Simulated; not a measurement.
**BAs (F-43m): how ε∞ follows the gap**

The empty bands of BAs (F-43m) are shifted up rigidly by Δ, and ε∞ is computed for each shift.

Cell: a, b, c = 3.378, 3.378, 3.378 Å (primitive vectors), 2 atoms.

Method: PBE, independent particles, k-mesh 8×8×8 with interpolation inside its cells, Gaussian parameter 0.1 eV.

Launch of the response step: `dft run input.yaml --threads 4 --pin off --max-ram 8192MiB --backend cpu --events-out ev --progress --plain --runs-dir out`. The series took 13 s in all, on 4 threads of Intel(R) Xeon(R) Platinum 8488C (Sapphire Rapids), on a shared host.

```tsv
Δ (eV)	ε∞
0.00	10.100
0.40	9.497
0.80	8.974
1.20	8.515
1.60	?
2.00	7.745
```

With one effective transition at E₀ and fixed dipole strength, ε∞ − 1 = A/(E₀ + Δ), so 1/(ε∞ − 1) is linear in Δ.

Working, on the rows shown:

| x = Δ (eV) | y = 1/(ε∞ − 1) |
| --- | --- |
| 0 | 0.10989 |
| 0.4 | 0.117689 |
| 0.8 | 0.125408 |
| 1.2 | 0.133067 |
| 2 | 0.148258 |

Means: x̄ = 0.88, ȳ = 0.12686. Σ(x − x̄)(y − ȳ) = 0.0454, Σ(x − x̄)² = 2.368. Slope = 0.0454 / 2.368 = 0.01917; intercept = ȳ − slope · x̄ = 0.10999. Turned back into ε∞, the line misses the rows shown by at most 0.0082.

Q: Fill in the last column of the withheld row.

A: At x = 1.6 the line gives y = 0.14067, that is 8.109. The run gave 8.108, so the interpolation is off by 0.00096, 0.0 % of the range in the table.

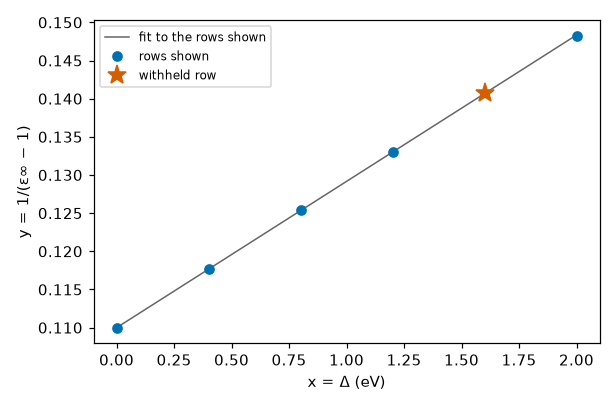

Refitted with all rows, the slope is 0.01918 and the intercept 0.10999. These give E₀ = intercept/slope = 5.7 eV, far above the least direct gap of 3.28 eV: most of the screening comes from transitions well over the edge. Over the first step ε∞ falls by 15 % per eV. Excitons are left out and so are local fields; PBE gaps are as a rule too small. Spin-orbit coupling is left out.

[Logs are printed without paths, hosts, clocks, repeated set-up lines and the standing remarks that a program may print on its own settings, such as how far it seeks lower states.]
